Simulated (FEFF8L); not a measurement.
# EXAFS of FeI₂ at the Fe K edge

FeI₂ (space group P3̄m1, No. 164); a = 4.040 Å and c = 6.750 Å. The EXAFS of the Fe atoms was computed with FEFF from the structure: scattering paths within 6 Å, amplitude factor 1. Left: the oscillations, weighted by k². Right: the size of their Fourier transform over k from 3 to 14.5 1/Å. Ticks at the foot mark the neighbours' distances.

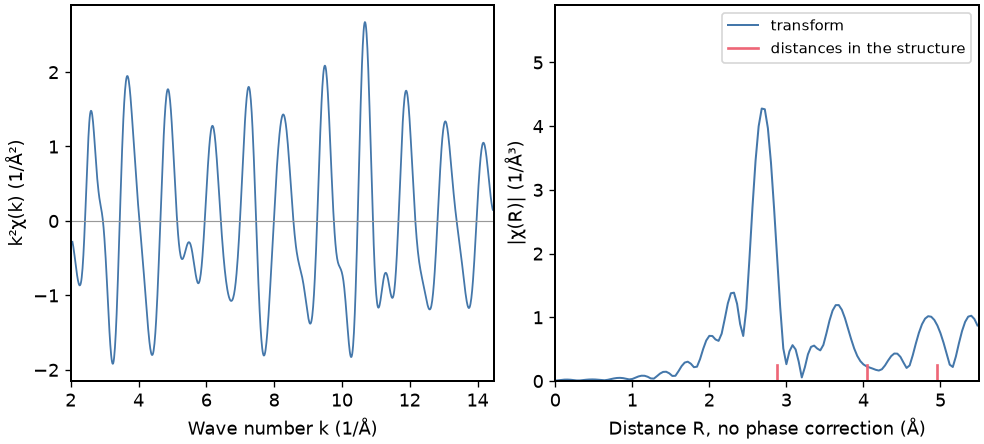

The nearest neighbours are six I at 2.88 Å, six Fe at 4.04 Å and six I at 4.96 Å. The transform's peaks needn't stand at these distances: no phase correction is made, shells interfere, scattering over several neighbours adds peaks of its own, and a heavy neighbour alone can give two peaks. The highest peak lies at 2.70 Å. Thermal motion is put in for 10 K by a Debye model, whose Debye temperature of 190 K is assumed. As all pairs share one Debye temperature, stiff bonds come out too soft and soft ones too stiff.

Wall times in the study that this comes from, which may hold more runs than are used here (FEFF8L, FeI2, core hole full), all on 1 thread of Arm Neoverse V2, shared host:

| run | wall time |
| --- | --- |
| EXAFS paths | 11 s |
| EXAFS from stored paths | 0.06 s |

Each time is that of one step. Some steps read the files of earlier runs, which need not all be listed here.
